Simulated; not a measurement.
**Ga$_{2}$SiH$_{6}$O: molecular dynamics (part 1 of 2)**

- system: Ga$_{2}$SiH$_{6}$O
- method: RKS revPBE/6-31G*

The geometry comes from this level: PBE0-D4/def2-TZVP. Figures and captions count atoms from 1; the log counts them from 0 in places.

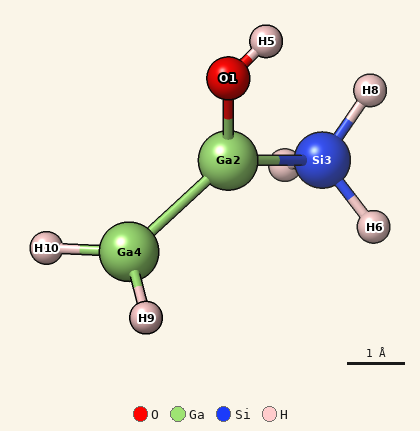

Figure 1. The starting structure (ball-and-stick view, seen at a tilt; atoms are numbered from 1 in the order of the input). Sticks mark near contacts. Bond lengths as drawn: Ga–Ga 2.47 Å, Ga–H 1.58 Å, Ga–O 1.80 Å, Ga–Si 2.43 Å, H–O 0.96 Å and H–Si 1.49 Å.

### Results in brief

```json
{"quantity": "outcome", "value": "finished"}
{"quantity": "mean temperature over the second half", "value": "302 K"}
{"quantity": "trajectory", "value": "20 steps, 20 fs"}
{"quantity": "ensemble", "value": "nvt_nose_hoover"}
{"quantity": "temperature in the input", "value": "500 K"}
{"quantity": "time step", "value": "1 fs"}
{"quantity": "potential energy (last step)", "value": "−114753.2950 eV"}
{"quantity": "SCF solution under orbital rotations (last step)", "value": "stable"}
{"quantity": "largest force (length of the vector) (last step)", "value": "1.872 eV/Å"}
{"quantity": "dipole moment (last step)", "value": "1.69 D"}
{"quantity": "hardware", "value": "4 threads of AMD EPYC, 15 GiB of memory available, shared host"}
{"quantity": "wall time", "value": "10 s (CPU time 36 s)"}
{"quantity": "peak memory", "value": "0.21 GiB"}
```

### Remarks

So short a trajectory is not equilibrated. The temperature stays far from the 500 K of the thermostat over the second half: the run isn't equilibrated.

### Input file
```yaml
crystal:
  periodic: [false, false, false]
  atoms:
    - {symbol: O, position_ang: [-1.526127, 1.644266, 0.075618]}
    - {symbol: Ga, position_ang: [-0.462460, 0.188462, 0.048341]}
    - {symbol: Si, position_ang: [1.901335, 0.623274, -0.317472]}
    - {symbol: Ga, position_ang: [-1.764183, -1.881366, 0.402696]}
    - {symbol: H, position_ang: [-1.060718, 2.473102, -0.056283]}
    - {symbol: H, position_ang: [2.709804, 0.116357, 0.827959]}
    - {symbol: H, position_ang: [2.379360, -0.079604, -1.542335]}
    - {symbol: H, position_ang: [2.195714, 2.076027, -0.478667]}
    - {symbol: H, position_ang: [-1.991110, -2.475823, 1.844312]}
    - {symbol: H, position_ang: [-2.381614, -2.684695, -0.804170]}
basis:
  gaussian: {orbitals: "6-31G*"}
hamiltonian: {xc: {name: revPBE}}
md: {timestep: 1 fs, n_steps: 20, ensemble: nvt_nose_hoover, temperature: 500, initial_velocities: maxwell_boltzmann, seed: 20}
```

Launch command:
```bash
dft run in.yaml --threads 4 --pin off --events-out ev --progress --plain --max-ram 10444MiB
```

### Output
```
Functional definition: revPBE
  name "revPBE"
  cite "Zhang & Yang, Phys. Rev. Lett. 80, 890 (1998) doi:10.1103/PhysRevLett.80.890"
  cite "Perdew, Burke & Ernzerhof, Phys. Rev. Lett. 77, 3865 (1996) doi:10.1103/PhysRevLett.77.3865"
  parameter kappa = 1.245
  parameter beta = 0.06672455060314922
  exchange = pbe_x(kappa = kappa, mu = beta*pi^2/3)
  correlation = pbe_c(beta = beta)
1397 factors; their error is unknown
mean field evaluation 1: about -114745.7070 eV, gradient 6.9e1 eV
mean field evaluation 2: about -114600.8816 eV, gradient 1.9e2 eV
mean field evaluation 4: about -114753.1552 eV, gradient 1.6e1 eV
mean field evaluation 8: about -114753.5210 eV, gradient 1.7e-1 eV
mean field evaluation 16: about -114753.4643 eV, gradient 2.8e-4 eV
mean field -114753.46431781 eV, -4217.1120309877 hartree, gradient 3.7e-5 eV, S^2 0.000000; 0 other end points of the search recorded, 0 dependent functions left out
the calculation of the forces begins
reference -114753.46439998 eV, -4217.1120340075 hartree; 45, 45 occupied and 71, 71 virtual orbitals, 1397 factors
md step     0: t =     0.00 fs  T =   500.0 K  F+E_penalty+E_count = -114753.46431781 eV  E_kin = 0.517040 eV  conserved = -114752.94727781 eV  (27 SCF iters)
these checks for a lower state are left out or cut short: starts, cluster_reference, orbital_swaps, neighbouring_geometries, increment
1397 factors; their error is unknown
mean field -114753.46116311 eV, -4217.1119150546 hartree, gradient 4.1e-5 eV, S^2 0.000000; 0 other end points of the search recorded, 0 dependent functions left out
[... from here on the field's lines of each further geometry are left out, up to the last ...]
md step     1: t =     1.00 fs  T =   497.9 K  F+E_penalty+E_count = -114753.46116311 eV  E_kin = 0.514824 eV  conserved = -114752.94633895 eV  (27 SCF iters)
md step     2: t =     2.00 fs  T =   441.7 K  F+E_penalty+E_count = -114753.39835107 eV  E_kin = 0.456740 eV  conserved = -114752.94161250 eV  (27 SCF iters)
md step     3: t =     3.00 fs  T =   391.6 K  F+E_penalty+E_count = -114753.34406379 eV  E_kin = 0.404897 eV  conserved = -114752.93918016 eV  (27 SCF iters)
md step     4: t =     4.00 fs  T =   382.4 K  F+E_penalty+E_count = -114753.33608625 eV  E_kin = 0.395447 eV  conserved = -114752.94067917 eV  (27 SCF iters)
md step     5: t =     5.00 fs  T =   393.5 K  F+E_penalty+E_count = -114753.35146441 eV  E_kin = 0.406865 eV  conserved = -114752.94468544 eV  (26 SCF iters)
md step     6: t =     6.00 fs  T =   374.3 K  F+E_penalty+E_count = -114753.33266243 eV  E_kin = 0.387063 eV  conserved = -114752.94574785 eV  (27 SCF iters)
md step     7: t =     7.00 fs  T =   320.6 K  F+E_penalty+E_count = -114753.27140068 eV  E_kin = 0.331561 eV  conserved = -114752.94006368 eV  (26 SCF iters)
md step     8: t =     8.00 fs  T =   296.4 K  F+E_penalty+E_count = -114753.24545724 eV  E_kin = 0.306550 eV  conserved = -114752.93922060 eV  (28 SCF iters)
md step     9: t =     9.00 fs  T =   310.6 K  F+E_penalty+E_count = -114753.26577912 eV  E_kin = 0.321180 eV  conserved = -114752.94502535 eV  (28 SCF iters)
md step    10: t =    10.00 fs  T =   299.8 K  F+E_penalty+E_count = -114753.25438992 eV  E_kin = 0.310031 eV  conserved = -114752.94492366 eV  (27 SCF iters)
md step    11: t =    11.00 fs  T =   256.4 K  F+E_penalty+E_count = -114753.20535749 eV  E_kin = 0.265119 eV  conserved = -114752.94095262 eV  (27 SCF iters)
md step    12: t =    12.00 fs  T =   229.0 K  F+E_penalty+E_count = -114753.17464120 eV  E_kin = 0.236812 eV  conserved = -114752.93869756 eV  (27 SCF iters)
md step    13: t =    13.00 fs  T =   249.4 K  F+E_penalty+E_count = -114753.19688135 eV  E_kin = 0.257891 eV  conserved = -114752.94003852 eV  (27 SCF iters)
md step    14: t =    14.00 fs  T =   298.4 K  F+E_penalty+E_count = -114753.25134823 eV  E_kin = 0.308520 eV  conserved = -114752.94411019 eV  (26 SCF iters)
md step    15: t =    15.00 fs  T =   323.2 K  F+E_penalty+E_count = -114753.27875337 eV  E_kin = 0.334203 eV  conserved = -114752.94612444 eV  (26 SCF iters)
md step    16: t =    16.00 fs  T =   306.9 K  F+E_penalty+E_count = -114753.25660258 eV  E_kin = 0.317333 eV  conserved = -114752.94116270 eV  (26 SCF iters)
md step    17: t =    17.00 fs  T =   306.7 K  F+E_penalty+E_count = -114753.25383413 eV  E_kin = 0.317189 eV  conserved = -114752.93887421 eV  (26 SCF iters)
md step    18: t =    18.00 fs  T =   345.5 K  F+E_penalty+E_count = -114753.29917590 eV  E_kin = 0.357326 eV  conserved = -114752.94446248 eV  (26 SCF iters)
md step    19: t =    19.00 fs  T =   364.9 K  F+E_penalty+E_count = -114753.31979771 eV  E_kin = 0.377335 eV  conserved = -114752.94551755 eV  (27 SCF iters)
the calculation of the forces begins
reference -114753.29502324 eV, -4217.1058095269 hartree; 45, 45 occupied and 71, 71 virtual orbitals, 1397 factors
1397 factors; their error is unknown
mean field evaluation 128: about -114753.3518 eV, gradient 1.8e-1 eV
mean field -114753.29494038 eV, -4217.1058064818 hartree, gradient 4.8e-5 eV, S^2 0.000000; 1 other end points of the search recorded, 0 dependent functions left out
the calculation of the forces begins
reference -114753.29502324 eV, -4217.1058095269 hartree; 45, 45 occupied and 71, 71 virtual orbitals, 1397 factors
md step    20: t =    20.00 fs  T =   344.4 K  F+E_penalty+E_count = -114753.29494038 eV  E_kin = 0.356166 eV  conserved = -114752.94229058 eV  (29 SCF iters)
```

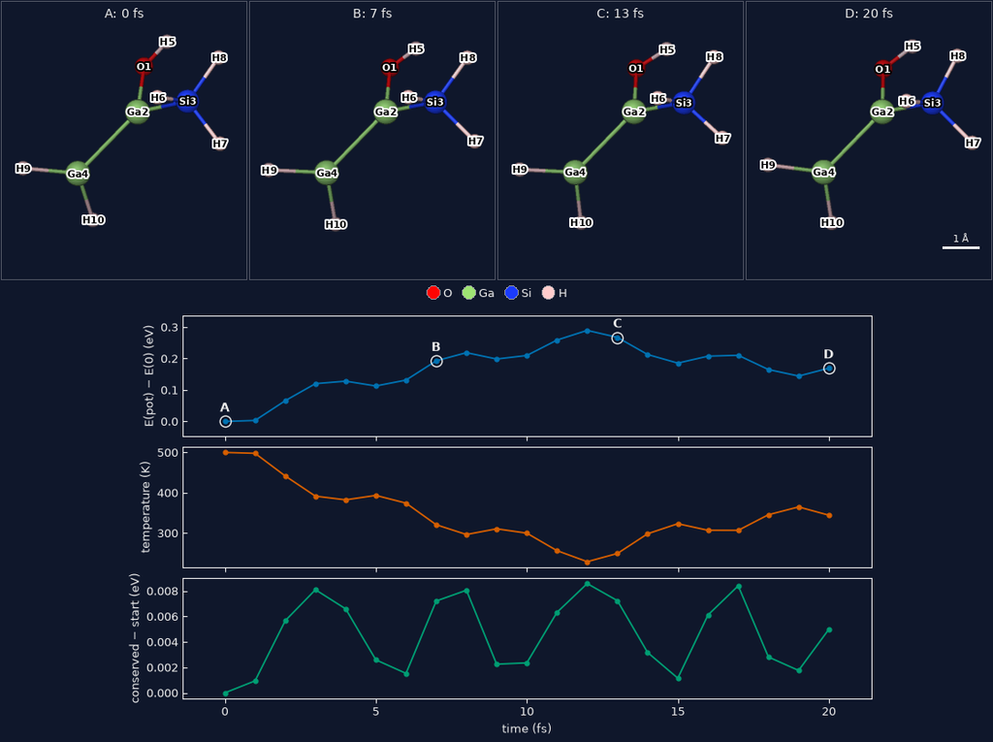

Figure 2. Frames of the molecular dynamics (ball-and-stick, seen at a tilt) above the curves, on which the letters mark them. The trajectory kept here has 21 frames over 20 fs. The temperature starts at 500 K, ranges from 229 to 500 K and averages 302 K over the second half. The potential energy ends 0.169 eV above its first value. The conserved quantity stays within 0.0086 eV. After an unweighted best fit of the last frame on the first, the root-mean-square displacement is 0.17 Å.

```
Total energy: -114753.29502324 eV, -4217.1058095269 hartree
Atom 0 at    -1.721922     1.554761     0.118876 Å, force     0.925525     1.437644    -0.761812 eV/Å
Atom 1 at    -0.466408     0.192126     0.049488 Å, force     0.232438     0.281765    -0.139197 eV/Å
Atom 2 at     1.980354     0.556761    -0.316687 Å, force    -0.436125     0.066376    -1.184719 eV/Å
Atom 3 at    -1.746238    -1.835900     0.393046 Å, force    -0.323410    -0.771319     0.374490 eV/Å
Atom 4 at    -1.345894     2.436765    -0.238023 Å, force    -0.572870    -1.432795     0.698329 eV/Å
Atom 5 at     2.879758     0.035552     0.722625 Å, force     0.272544    -0.315305     0.464858 eV/Å
Atom 6 at     2.481712     0.015580    -1.698328 Å, force    -0.336143     0.282198     0.790036 eV/Å
Atom 7 at     2.136266     2.040589    -0.322546 Å, force     0.208382     0.274080    -0.073243 eV/Å
Atom 8 at    -1.996578    -2.385744     1.883106 Å, force     0.010969     0.083786    -0.003503 eV/Å
Atom 9 at    -2.365943    -2.841869    -0.676295 Å, force     0.018692     0.093570    -0.165240 eV/Å
Dipole moment:     0.280434     0.168786    -0.131313 e Å
```

### Trajectory as extended XYZ (Å, eV, eV/Å), 21 frames, from step=0 to step=20
```
10
Properties=species:S:1:pos:R:3:forces:R:3 step=0 time_fs=0.0 energy=-114753.46432 temperature=500.0
O    -1.5261    1.6443    0.0756   -1.0362  -0.2032   0.1608
Ga   -0.4625    0.1885    0.0483    0.3683  -0.3214  -0.0256
Si    1.9013    0.6233   -0.3175   -0.0803  -0.0628   0.0155
Ga   -1.7642   -1.8814    0.4027   -0.0069   0.0179  -0.0007
H    -1.0607    2.4731   -0.0563    0.5305   0.7519  -0.1353
H     2.7098    0.1164    0.8280    0.1720  -0.0812   0.1970
H     2.3794   -0.0796   -1.5423    0.1130  -0.1152  -0.2195
H     2.1957    2.0760   -0.4787    0.0792   0.2717  -0.0335
H    -1.9911   -2.4758    1.8443   -0.0393  -0.1122   0.2306
H    -2.3816   -2.6847   -0.8042   -0.1003  -0.1455  -0.1894
10
Properties=species:S:1:pos:R:3:forces:R:3 step=1 time_fs=1.0 energy=-114753.46116 temperature=497.9
O    -1.5367    1.6342    0.0790   -0.1813   1.3267  -0.1083
Ga   -0.4632    0.1895    0.0484    0.4300  -0.4360  -0.0368
Si    1.9045    0.6190   -0.3157   -0.1347  -0.1989  -0.5808
Ga   -1.7628   -1.8780    0.4020   -0.1190  -0.2111   0.0524
H    -1.0354    2.4803   -0.0786   -0.3490  -0.6591   0.1266
H     2.7171    0.1257    0.8087    0.3449  -0.2166   0.4544
H     2.4010   -0.0645   -1.5720   -0.0442   0.0127   0.1156
H     2.1968    2.0636   -0.4818    0.0801   0.4325  -0.0221
H    -1.9987   -2.4890    1.8514   -0.0026  -0.0198   0.0847
H    -2.3915   -2.7140   -0.7950   -0.0241  -0.0303  -0.0856
10
Properties=species:S:1:pos:R:3:forces:R:3 step=2 time_fs=2.0 energy=-114753.39835 temperature=441.7
O    -1.5475    1.6248    0.0823    0.4271   2.2712  -0.3349
Ga   -0.4639    0.1905    0.0485    0.4763  -0.5332  -0.0443
Si    1.9075    0.6147   -0.3141   -0.1394  -0.2637  -1.0719
Ga   -1.7615   -1.8747    0.4012   -0.2360  -0.4507   0.1020
H    -1.0135    2.4812   -0.0998   -0.9661  -1.5013   0.3441
H     2.7276    0.1330    0.7938    0.4677  -0.3154   0.6343
H     2.4223   -0.0492   -1.6005   -0.1876   0.1090   0.4146
H     2.1986    2.0553   -0.4851    0.0677   0.5174  -0.0040
H    -2.0063   -2.5024    1.8594    0.0348   0.0741  -0.0604
H    -2.4015   -2.7436   -0.7866    0.0555   0.0926   0.0204
10
Properties=species:S:1:pos:R:3:forces:R:3 step=3 time_fs=3.0 energy=-114753.34406 temperature=391.6
O    -1.5579    1.6169    0.0854    0.7124   2.5661  -0.4617
Ga   -0.4645    0.1914    0.0485    0.4977  -0.6143  -0.0457
Si    1.9106    0.6102   -0.3128   -0.0647  -0.2474  -1.3760
Ga   -1.7602   -1.8715    0.4005   -0.3449  -0.6800   0.1463
H    -1.0008    2.4677   -0.1176   -1.2357  -1.7119   0.4586
H     2.7427    0.1373    0.7850    0.4979  -0.3550   0.6865
H     2.4417   -0.0329   -1.6251   -0.3026   0.1613   0.6425
H     2.2011    2.0520   -0.4885    0.0405   0.5086   0.0240
H    -2.0136   -2.5150    1.8667    0.0697   0.1613  -0.1869
H    -2.4111   -2.7724   -0.7780    0.1296   0.2113   0.1125
10
Properties=species:S:1:pos:R:3:forces:R:3 step=4 time_fs=4.0 energy=-114753.33609 temperature=382.4
O    -1.5679    1.6105    0.0882    0.6667   2.2750  -0.4602
Ga   -0.4650    0.1922    0.0486    0.4926  -0.6835  -0.0401
Si    1.9136    0.6057   -0.3120    0.0979  -0.1594  -1.4634
Ga   -1.7589   -1.8683    0.3998   -0.4362  -0.8824   0.1841
H    -1.0000    2.4378   -0.1311   -1.1491  -1.3517   0.4408
H     2.7625    0.1382    0.7827    0.4173  -0.3295   0.5964
H     2.4583   -0.0150   -1.6436   -0.3817   0.1684   0.7834
H     2.2040    2.0535   -0.4917    0.0009   0.4111   0.0620
H    -2.0202   -2.5262    1.8723    0.0998   0.2361  -0.2831
H    -2.4194   -2.7991   -0.7684    0.1917   0.3158   0.1802
```
